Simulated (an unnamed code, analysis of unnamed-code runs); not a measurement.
# KAsF6 (R-3), nudged elastic band: V_F hop (2.5 Å) (q = +1), part 2 of 3

How high is the barrier when F changes place in KAsF6 (R-3)? The case: V_F hop (2.5 Å), charge +1, in a cell of 64 host atoms with 1 F taken out.

unnamed code; plane-wave PAW DFT, PBEsol; nudged elastic band between two relaxed defect structures at fixed charge in a uniform background.

So far: Starting point; Relaxation of the start point, charge +1.

## Step 3: Relaxation of the end point, charge +1

Level of this step: plane-wave PAW DFT, PBEsol; relaxation of all atoms of a defect supercell at fixed charge in a uniform background (unnamed code).

The end point is relaxed in the same cell and settings, so that the two energies compare.

The input, qp1.end/input.yaml:

```yaml
crystal:
  lattice:
    - [7.45954643, 4.30677114, 4.82164647]
    - [-7.45954643, 4.30677114, 4.82164647]
    - [0.0, -8.61354228, 4.82164647]
  atoms:
    - { symbol: K, position: [0.25, 0.25, 0.25] }
    - { symbol: As, position: [0.0, 0.0, 0.0] }
[... 4 atom lines left out ...]
    - { symbol: F, position: [0.36120586, 0.03779342, 0.38802426] }
    - { symbol: F, position: [0.46220658, 0.11197574, 0.13879414] }
[... 6 atom lines left out ...]
    - { symbol: F, position: [0.46220658, 0.11197574, 0.63879414] }
[... 6 atom lines left out ...]
    - { symbol: F, position: [0.36120586, 0.53779342, 0.38802426] }
[... 8 atom lines left out ...]
    - { symbol: F, position: [0.46220658, 0.61197574, 0.63879414] }
[... 3 atom lines left out ...]
    - { symbol: F, position: [0.61197574, 0.13879414, 0.46220658] }
    - { symbol: F, position: [0.384051, 0.361553, 0.53911] }
[... 4 atom lines left out ...]
    - { symbol: As, position: [0.5, 0.0, 0.5] }
    - { symbol: F, position: [0.63879414, 0.46220658, 0.61197574] }
[... 8 atom lines left out ...]
    - { symbol: F, position: [0.61197574, 0.63879414, 0.46220658] }
[... 5 atom lines left out ...]
    - { symbol: As, position: [0.5, 0.5, 0.5] }
[... 5 atom lines left out ...]
    - { symbol: F, position: [0.96220658, 0.61197574, 0.63879414] }
total_charge: 1
basis:
  ecutwfc: 420
  xc_grid: 2
hamiltonian:
  xc: pbesol
kpoints:
  mp_grid: { grid: [1, 1, 1] }
scf:
  occupations: { method: fixed }
  max_iter: 60
output:
  forces: true
relax:
  f_tol: 0.015
  max_steps: 70
  random_displacement: { amplitude: 0.03, seed: 6820 }
```

The run is started by

```console
> dft run input.yaml --threads 4 --pin off --max-ram 7536MiB --backend cpu --events-out ev --progress --plain --runs-dir out
```

Numbers of over 12 decimals in the logs are rounded to 6 here.

What it wrote:

```text
[...]
Crystal: 63 atoms, lattice volume = 929.417 Å³
Basis set: ecut = 420 eV, 18215 PW (Γ), exchange–correlation on 144×144×144 points (8 copies of the dense FFT grid, shifted against one another)
Bands: 323, of which v1, the nominal top of the filled ones, is band 260 counted from 1 (259 counted from 0)
Symmetry: 1 space group operations
k-points: 1
[...]
SCF iter   1: F=—  HF=-88277.724273 eV  |F-HF|=—  |Δ(HF+E_count)|=         —  Δρ=1.21e-2  dr2=2.12e0  ethr=1.77e-3  ⟨swp⟩=4.0  Hψ=1176  notcnv=0  defer=58
[...]
SCF iter   9: F=-88276.742882 eV  HF=-88276.742877 eV  |F-HF|=5.39e-6  |Δ(HF+E_count)|=   1.57e-5  Δρ=1.92e-5  dr2=2.83e-6  ethr=1.08e-9  ⟨swp⟩=4.0  Hψ=1037  notcnv=0
SCF 1 converged in 9 iterations: F = -88276.742882 eV  dr2 = 2.83e-6
[...]
max |Σ_I F_I| component: 3.90e-5 eV/Å
--- Relaxed structure (19 steps of the walk, 18 accepted, 0 SCFs on fresh bases) ---
  F+E_penalty+E_count = -88278.92746648 eV   max|allowed force component| = 1.332e-2 eV/Å
  atoms:
    - { symbol: K, position: [0.233582, 0.244697, 0.241856] }
    - { symbol: As, position: [0.002336, 0.002703, 0.004317] }
[...]
- { symbol: F, position: [0.365047, 0.037256, 0.384660] }
[...]
- { symbol: F, position: [0.463952, 0.112673, 0.634295] }
[...]
- { symbol: F, position: [0.352040, 0.537801, 0.386242] }
[...]
- { symbol: F, position: [0.422976, 0.600177, 0.637408] }
[...]
- { symbol: F, position: [0.616258, 0.139884, 0.460185] }
    - { symbol: F, position: [0.465722, 0.353692, 0.451978] }
    [... 5 atoms left out ...]
    - { symbol: F, position: [0.635941, 0.510838, 0.621247] }
    [... 8 atoms left out ...]
    - { symbol: F, position: [0.597629, 0.638674, 0.432713] }
    [... 5 atoms left out ...]
    - { symbol: As, position: [0.494215, 0.528310, 0.504876] }
    [... 6 atoms left out ...]
[key lines of the parts left out:]
SCF converged after 7 iterations
Free energy (F): -88278.927466 eV
Fermi energy:    0.542899 eV
```

Elapsed: 2 min, on 4 threads of Arm Neoverse V1, shared host; peak memory 1.1 GiB.

The steps of the relaxation:

```
step  energy less that of the first step (eV)  largest force component (eV/Å)
   1                                   0.0000                          5.6954
   2                                  -1.4665                          3.1421
   3                                  -2.0640                          1.1239
   4                                  -2.1025                          0.0987
   5                                  -2.1050                          0.3619
   6                                  -2.1150                          0.0775
   7                                  -2.1161                          0.0198
   8                                  -2.1249                          0.3127
   9                                  -2.1048                          0.6302
  10                                  -2.1469                          0.1810
  11                                  -2.1642                          0.1206
  12                                  -2.1738                          0.2377
  13                                  -2.1816                          0.0205
  14                                  -2.1816                          0.0205
  15                                  -2.1834                          0.0322
  16                                  -2.1837                          0.0452
  17                                  -2.1843                          0.0163
  18                                  -2.1845                          0.0067
  19                                  -2.1846                          0.0133
```

Relaxation step 9 was tried and not accepted.

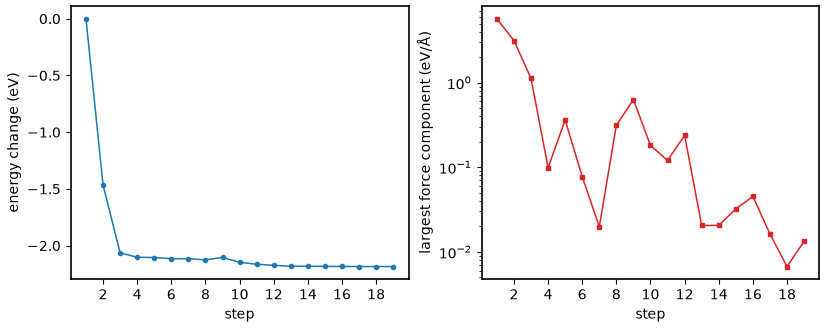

Energy and largest force along the relaxation.

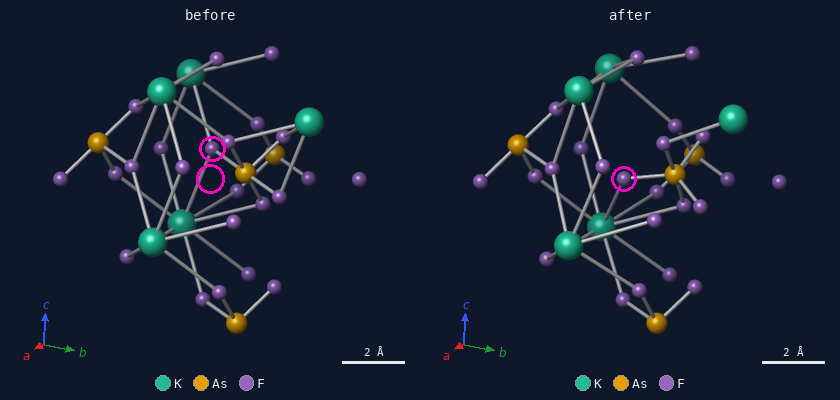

Before and after: the atoms that start within 5 Å of the centre. F36, which moves most, is ringed if it is among them. A ring with no atom in it marks the middle of the ideal hop. Bonds to atoms that aren't drawn are left out.

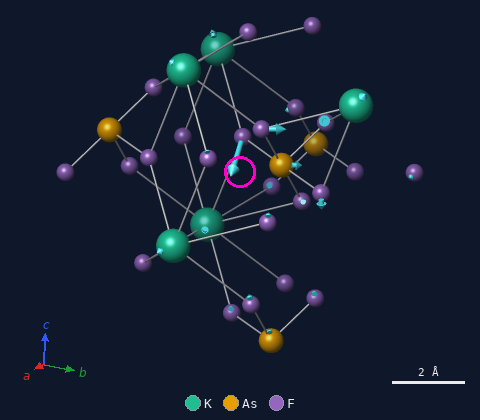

Displacements in the relaxation from the typed sites near the centre, scaled, the mean shift taken out; the longest in the cell stands for 1.26 Å. A ring marks the middle of the ideal hop wherever no atom is near it. Bonds to atoms that aren't drawn are left out.

The atoms that moved most (Å, from the sites as typed, ahead of the random displacement, the mean shift of all atoms taken out):

```
atom      dx      dy      dz  length
 F36   0.669   1.070  -0.064   1.264
 F42  -0.383   0.119   0.266   0.481
 F31  -0.204  -0.206  -0.253   0.384
 F51  -0.105   0.194  -0.212   0.306
As57  -0.253   0.057   0.132   0.291
 K56   0.054  -0.009   0.255   0.261
  K9  -0.002  -0.235  -0.012   0.235
 K24  -0.171  -0.138   0.013   0.220
```

Neighbours of F36 at the end:

```
atom  distance (Å)
As57         1.699
 F22         2.386
 F42         2.397
 F35         2.752
  K1         2.833
 F31         2.949
 F51         2.971
  F7         3.086
```

Read from the output:

| Item | Value |
| --- | --- |
| free energy | -88278.9275 eV |
| largest move from the ideal geometry of this structure, a common shift of the far atoms taken out | 1.270 Å |

The relaxation gained 2.185 eV and ended with a largest force component of 0.013 eV/Å. The end lies within 1 meV of the start.

(Continued in part 3 of 3.)

[Logs are printed without paths, hosts, clocks, repeated set-up lines and the standing remarks that a program may print on its own settings, such as how far it seeks lower states.]

[Hosts, paths, dates, database ids (printed as entryN), source tags and the programs' standing remarks are cut or masked in the printed files.]
